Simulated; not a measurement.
## CdS: field-gradient calculation

- system: CdS (2 atoms in the cell)
- method: DFT, PBEsol, plane-wave PAW, default files, scalar-relativistic, no spin polarisation

It belongs to a series of runs on one base structure; here: functional PBEsol at the relaxed positions. Figures and captions count atoms from 1; the log counts them from 0 in places.

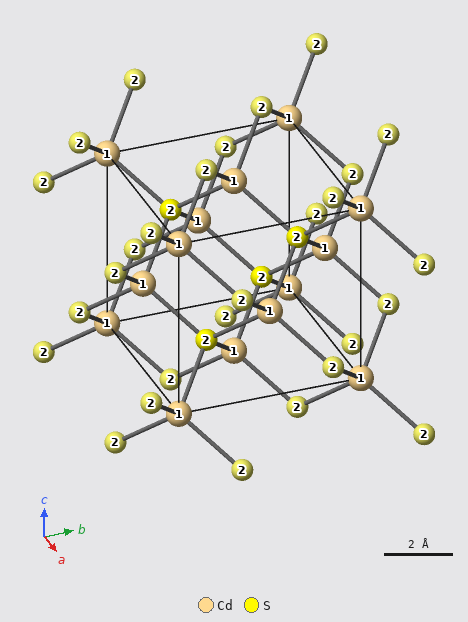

Figure 1. The structure as given in the input (ball-and-stick view of the cell 4 times as large as that of the calculation, set on its symmetry axes, seen at an oblique angle; neighbours outside the cell are drawn fainter; atoms are numbered from 1 in the order of the input).

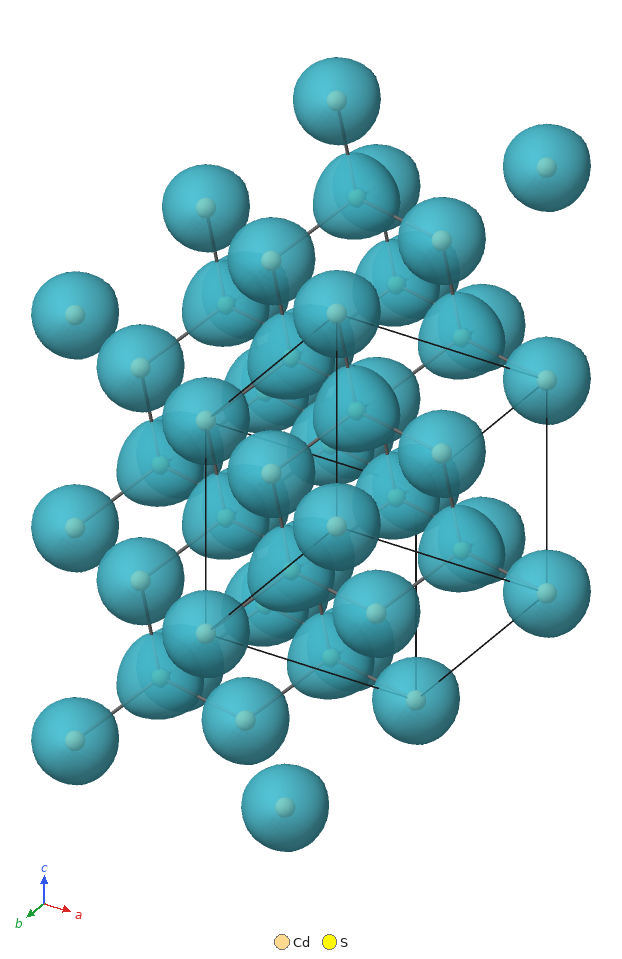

Figure 2. Isosurface of the valence pseudo-density at 0.5 e/Å³ (cyan), seen at an oblique angle. Sticks mark near contacts. The outline is the cell set on symmetry axes. At this value the density breaks into separate islands; it holds about 80 % of the electrons treated as valence (semicore included). It is pinched off along the Cd–S (2.53 Å) contacts. On the grid the lowest density along these lines, outside the cores, is 0.42 e/Å³ (Cd–S, 2.53 Å). In a PAW calculation such maps are meaningful between the atoms, not at the nuclei.

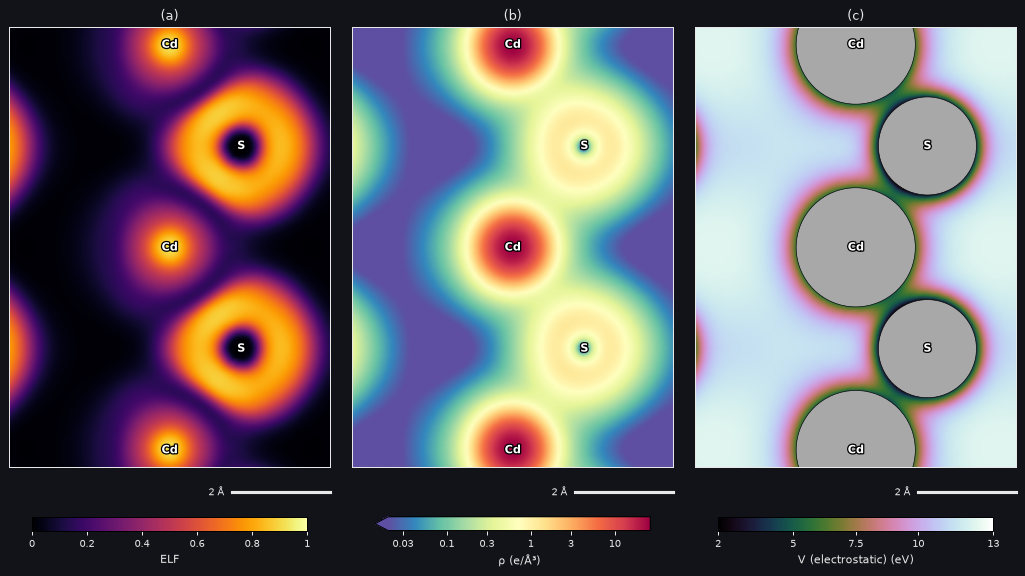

Figure 3. (a) electron localisation function; (b) valence pseudo-density; (c) electrostatic potential energy of an electron on the (110) plane of the conventional cell. Grey discs, where drawn, cover atomic cores. Atoms in the plane: Cd and S. Cd–S (2.53 Å): ρ at the midpoint is about 0.42 e/Å³; the ELF is about 0.35 at the midpoint. Away from the nuclei the density in this plane falls to 0.01 e/Å³ at its lowest. The strong features right at Cd lie inside the PAW spheres (semicore, d or f shells) and say nothing about bonding. Outside the cores the potential energy rises away from the atoms and is highest about 2.5 Å from the nearest atoms; outside the discs it spans about 10 eV, and its zero is arbitrary.

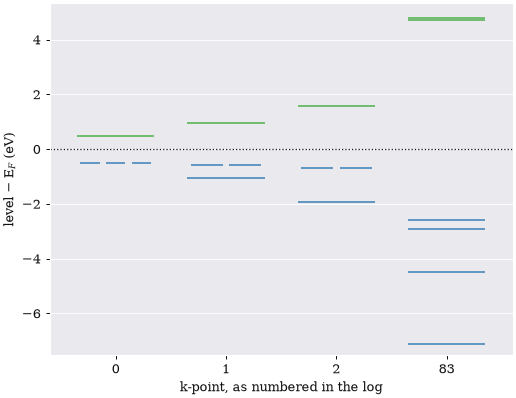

Figure 4. Kohn–Sham levels near the Fermi level (dotted) at the few k-points that the log prints; levels within 0.02 eV of each other stand side by side. Among these points the highest filled and lowest empty levels are 1.00 eV apart, which is the gap on the mesh.

The input that produced these results follows, with the program's output.

## The input
```yaml
crystal:
  lattice:
    - [0.0, 2.9165, 2.9165]
    - [2.9165, 0.0, 2.9165]
    - [2.9165, 2.9165, 0.0]
  atoms:
    - { symbol: Cd, position: [0.0, 0.0, 0.0] }
    - { symbol: S, position: [0.25, 0.25, 0.25] }
kpoints:
  mp_grid: { grid: [13, 13, 13] }
scf:
  occupations: { method: fermi_dirac, width: 0.02 }
hamiltonian:
  xc: pbesol
  pseudopotentials: { kind: paw }
output:
  forces: true
  stress: true
  populations: true
  efg: { quadrupole_moments_barn: { S: -0.0694 }, contact_densities: true }
  write_density: true
  write_potential: true
  elf: true
  volumetric_format: npy
```

Run as:
```bash
dft run input.yaml --threads 1 --pin off --max-ram 3072MiB --backend cpu --events-out ev --progress --plain --runs-dir out
```

## What the program printed
```
Cd: output.efg is read without spin–orbit coupling, which moves field gradients at and beside such atoms by some per cent and up to a factor of two; PAW files take it under magnetization.noncollinear and magnetization.spin_orbit
Engine: dft, x86_64-unknown-linux-gnu
Pseudopotentials: kind: paw
Pseudopotential: Cd, paw, valence charge 20, recommended cutoff 420 eV (normal), Cd.paw
Pseudopotential: S, paw, valence charge 6, recommended cutoff 420 eV (normal), S.paw
Functional definition: PBEsol
  exchange = pbesol_x
  correlation = pbesol_c
Crystal: 2 atoms, lattice volume = 49.615 Å³
Basis set: ecut = 420 eV, 941 PW (Γ), exchange–correlation on 60×60×60 points (8 copies of the dense FFT grid, shifted against one another)
Bands: 17, of which v1, the nominal top of the filled ones, is band 13 counted from 1 (12 counted from 0)
Symmetry: 24 space group operations
Space group: F-43m (ITA 216), of the structure as read, at distance tolerance 3.7e-5 Å
k-points: 84 of 2197 (time reversal used)
Non-local potential: Cd, projectors of the file, l = 0: 3, l = 1: 2, l = 2: 2, l = 3: 1
Non-local potential: S, projectors of the file, l = 0: 2, l = 1: 2, l = 2: 2
PAW form: soft (Blöchl's): semilocal exchange-correlation on the pseudo side does not see the compensation charge
PAW frozen core: Cd, regenerated for the run's functional, and the local potential with it (the file was generated under x = pbe(κ = 0.804, μ = 0.2195149727645171), c = pbe(β = 0.06672455060314922))
PAW frozen core: S, regenerated for the run's functional, and the local potential with it (the file was generated under x = pbe(κ = 0.804, μ = 0.2195149727645171), c = pbe(β = 0.06672455060314922))
PAW one-centre angular grid: Cd, 590 points (default); XC on 64 Gauss nodes
PAW one-centre angular grid: S, 110 points (default); XC on 64 Gauss nodes
Initial density: superposition of atomic densities (neutral atoms: chi_scale 0, normalization atom), corrected by the library's trained network
Initial wavefunctions: pseudopotential atomic-orbital guess
Functional: x = pbesol(κ = 0.804, μ = 0.12345679012345678), c = pbesol(β = 0.046)
SCF iter   1: F=—  HF=-9070.228682 eV  |F-HF|=—  |Δ(HF+E_count)|=         —  Δρ=5.30e-3  dr2=1.89e-2  ethr=1.77e-3  ⟨swp⟩=5.9  Hψ=7308  notcnv=0
preconditioner: auto → none  [insulator: Δε(μ)=0.934 eV  Ē_g=12.225 eV  σ=0.020 eV  W_gap=1.00  n_scr=14 (ndim 8)  ℏωp=22.4 eV  f_vac=0.128  D(μ)=0.00/eV (n_scr^D=0)  ε∞_Penn≈4.3]
SCF iter   2: F=—  HF=-9070.223248 eV  |F-HF|=—  |Δ(HF+E_count)|=   5.43e-3  Δρ=1.09e-3  dr2=3.41e-4  ethr=7.27e-5  ⟨swp⟩=2.6  Hψ=3196  notcnv=0
SCF iter   3: F=—  HF=-9070.223216 eV  |F-HF|=—  |Δ(HF+E_count)|=   3.15e-5  Δρ=4.97e-4  dr2=6.36e-5  ethr=1.31e-6  ⟨swp⟩=2.0  Hψ=2160  notcnv=0
SCF iter   4: F=—  HF=-9070.223228 eV  |F-HF|=—  |Δ(HF+E_count)|=   1.15e-5  Δρ=2.37e-4  dr2=2.40e-5  ethr=2.45e-7  ⟨swp⟩=2.0  Hψ=2097  notcnv=0
SCF iter   5: F=—  HF=-9070.223223 eV  |F-HF|=—  |Δ(HF+E_count)|=   4.42e-6  Δρ=2.06e-5  dr2=1.53e-7  ethr=9.23e-8  ⟨swp⟩=2.1  Hψ=2155  notcnv=0
SCF iter   6: F=-9070.223223 eV  HF=-9070.223223 eV  |F-HF|=9.08e-9  |Δ(HF+E_count)|=   1.17e-7  Δρ=5.37e-6  dr2=9.00e-9  ethr=3.85e-10  ⟨swp⟩=8.8  Hψ=9179  notcnv=0
SCF 1 converged in 6 iterations: F = -9070.223223 eV  dr2 = 9.00e-9
  greatest PAW one-centre occupation: 1.000 electrons in one spin orbital (limit 2), on the Cd atom at site 0 (counted from 0), in its partial waves of l = 0
SCF converged after 6 iterations
Free energy (F): -9070.223223 eV
Harris-Foulkes:  -9070.223223 eV  (|F-HF|=9.08e-9)
Internal energy: -9070.223223 eV  (E = F + TS)
E sigma→0 (E₀):  -9070.223223 eV
Fermi energy:    7.320891 eV
--- Per-component energies (eV) ---
  E_band       = -508.987445
  E_kinetic    = 611.218134
  E_local      = -4012.805599  (includes V_loc(G=0)·N_el)
  E_nonlocal   = 65.418794
  E_hartree    = 1839.954051
  E_xc         = -271.211513
  E_vxc        = -307.924083  (∫ρ·V_xc dr)
  E_paw        = -4598.219714  (= ΣΔE_a)
  E_vpaw       = -544.808710  (= ΣTr[D̂ρ^β])
  E_aug_tail   = 0.000014  (compensation charges beyond the density's cutoff)
  E_ewald      = -2704.981299
  E_core_change = 0.403909  (= ΣΔE_core)
  E_smearing   = -0.000000  (= −TS)
  E_closure    = 0.000000  (closes the sum)
  Σ components = -9070.223223   (vs F -9070.223223, Δ=0.00e0)
--- Forces (eV/Å), atoms counted from 1 ---
  atom   1  Cd     0.00000000    -0.00000000    -0.00000000
  atom   2  S     -0.00000000     0.00000000     0.00000000
  max |Σ_I F_I| component: 9.25e-17 eV/Å
--- Stress (GPa, compression-positive) ---
       -0.271069      -0.000000      -0.000000
        0.000000      -0.271069       0.000000
       -0.000000       0.000000      -0.271069
  P = ⅓ Tr σ = -0.2711 GPa (-2.711 kbar)
--- PAW observables at the nuclei: V_zz in 10²¹ V/m², potentials from the cell's mean, atoms counted from 1 ---
  atom   1  Cd V_zz =    +0.000000   η = 0.0000   by run symmetry: forbidden
            electrostatic potential = -7703.943671 V   contact ρ = 1034375.240731 e/Å³
  atom   2  S  V_zz =    +0.000000   η = 0.0000   by run symmetry: forbidden   C_q = -0.0000 MHz
            electrostatic potential = -1633.360614 V   contact ρ = 19699.631357 e/Å³
--- Band table (eV; the first three rows and the last of 84) ---
  k-point 0: bands = ["-94.3909", "-55.4931", "-55.4931", "-55.4931", "-5.5755", "-0.9202", "-0.9202", "-0.9202", "-0.4319", "-0.4319", "6.8035", "6.8035", "6.8035", "7.8068", "13.2239", "13.2239", "13.2239"]
  k-point 1: bands = ["-94.3909", "-55.4931", "-55.4931", "-55.4931", "-5.5505", "-0.9112", "-0.9112", "-0.9012", "-0.4326", "-0.4326", "6.2778", "6.7543", "6.7543", "8.2624", "13.0929", "13.3061", "13.3061"]
  k-point 2: bands = ["-94.3909", "-55.4932", "-55.4931", "-55.4931", "-5.4809", "-0.8870", "-0.8870", "-0.8383", "-0.4331", "-0.4331", "5.4076", "6.6225", "6.6225", "8.9037", "12.8862", "13.5060", "13.5060"]
  k-point 83: bands = ["-94.3909", "-55.4936", "-55.4935", "-55.4933", "-5.0056", "-0.6912", "-0.6660", "-0.4787", "-0.4204", "0.1881", "2.8488", "4.4088", "4.7352", "12.0566", "12.1081", "13.8110", "14.9139"]
--- Löwdin populations: 2 sites ---
  site symbol       q [e]
     0     Cd     18.7400
     1      S      7.0561
  spilling = 0.007844 (of n_electrons = 26.000000)
```

## File populations.tsv
```
# site	symbol	l	j	q
# orbitals = lowdin
# n_electrons = 26.000000
# spilling = 0.007844
0	Cd	0_4S	-	1.996715
0	Cd	0_5S	-	0.768106
0	Cd	1_4P	-	5.999134
0	Cd	2_4D	-	9.976029
1	S	0_3S	-	1.874656
1	S	1_3P	-	5.181423
```

## File rho_z.tsv
```
# z_ang	rho[e/angstrom^3]
# format = dft-planar-average/11
# lattice	0.000000000	2.916500000	2.916500000
# lattice	2.916500000	0.000000000	2.916500000
# lattice	2.916500000	2.916500000	0.000000000
# sites	2
# site	48	0.000000000	0.000000000	0.000000000
# site	16	1.458250000	1.458250000	1.458250000
0.000000	1.523021e0
0.137485	1.487722e0
0.274970	1.334972e0
0.412455	1.112561e0
0.549941	8.766750e-1
0.687426	6.711566e-1
0.824911	5.175293e-1
0.962396	4.163112e-1
1.099881	3.551742e-1
1.237366	3.182059e-1
1.374851	2.918287e-1
1.512336	2.666761e-1
1.649822	2.378648e-1
1.787307	2.050328e-1
1.924792	1.711418e-1
2.062277	1.400200e-1
2.199762	1.144047e-1
2.337247	9.541160e-2
2.474732	8.307978e-2
2.612217	7.742042e-2
2.749703	7.930536e-2
2.887188	9.120551e-2
3.024673	1.190154e-1
3.162158	1.747616e-1
3.299643	2.762321e-1
3.437128	4.397355e-1
3.574613	6.680651e-1
3.712098	9.406092e-1
3.849584	1.212163e0
3.987069	1.423643e0
```

## File v_z.tsv
```
# z_ang	v_es[eV]	v_tot[eV]
# format = dft-planar-average/11
# xc	pbesol
# density_cutoff_ev	1680
# datasets	Cd=:simpson_from_first_knot:soft:shift=-1031266	S=:simpson_from_first_knot:soft:shift=-322627
# lattice	0.000000000	2.916500000	2.916500000
# lattice	2.916500000	0.000000000	2.916500000
# lattice	2.916500000	2.916500000	0.000000000
# sites	2
# site	48	0.000000000	0.000000000	0.000000000
# site	16	1.458250000	1.458250000	1.458250000
0.000000	2.519930e0	-9.266837e0
0.137485	1.783835e0	-1.027505e1
0.274970	1.028144e0	-1.114889e1
0.412455	4.190577e-1	-1.175482e1
0.549941	1.401960e-1	-1.195461e1
0.687426	2.683379e-1	-1.168947e1
0.824911	7.584986e-1	-1.097889e1
0.962396	1.509784e0	-9.896554e0
1.099881	2.405633e0	-8.567485e0
1.237366	3.332493e0	-7.126511e0
1.374851	4.247432e0	-5.653520e0
1.512336	5.254241e0	-4.091104e0
1.649822	6.462304e0	-2.355651e0
1.787307	7.795690e0	-5.234059e-1
1.924792	9.036504e0	1.209208e0
2.062277	9.975958e0	2.619766e0
2.199762	1.054567e1	3.591933e0
2.337247	1.081766e1	4.180547e0
2.474732	1.086981e1	4.424453e0
2.612217	1.073098e1	4.339282e0
2.749703	1.040811e1	4.014669e0
2.887188	9.848170e0	3.364376e0
3.024673	9.040697e0	2.231774e0
3.162158	8.088029e0	7.290670e-1
3.299643	7.115638e0	-9.124855e-1
3.437128	6.200518e0	-2.555557e0
3.574613	5.360764e0	-4.126971e0
3.712098	4.586355e0	-5.599958e0
3.849584	3.864682e0	-6.962420e0
3.987069	3.192062e0	-8.177179e0
```

## Results in brief

```csv
quantity,value
outcome,converged
space group (tolerance 0.01 Å),F-43m (216)
electrons treated,26
free energy,−9070.2232 eV
Fermi energy,7.321 eV
gap on the k-point mesh,1.00 eV
pressure,−0.27 GPa
field gradient V_zz (10²¹ V/m²),zero at all sites
largest force (length of the vector),under 0.001 eV/Å
hardware,"1 thread of Intel Xeon @ 2.90GHz (Ice Lake), 64 GiB of memory available, shared host"
wall time,6.1 s
peak memory,0.48 GiB
```

Warnings of the run: the field gradients leave out spin–orbit coupling.
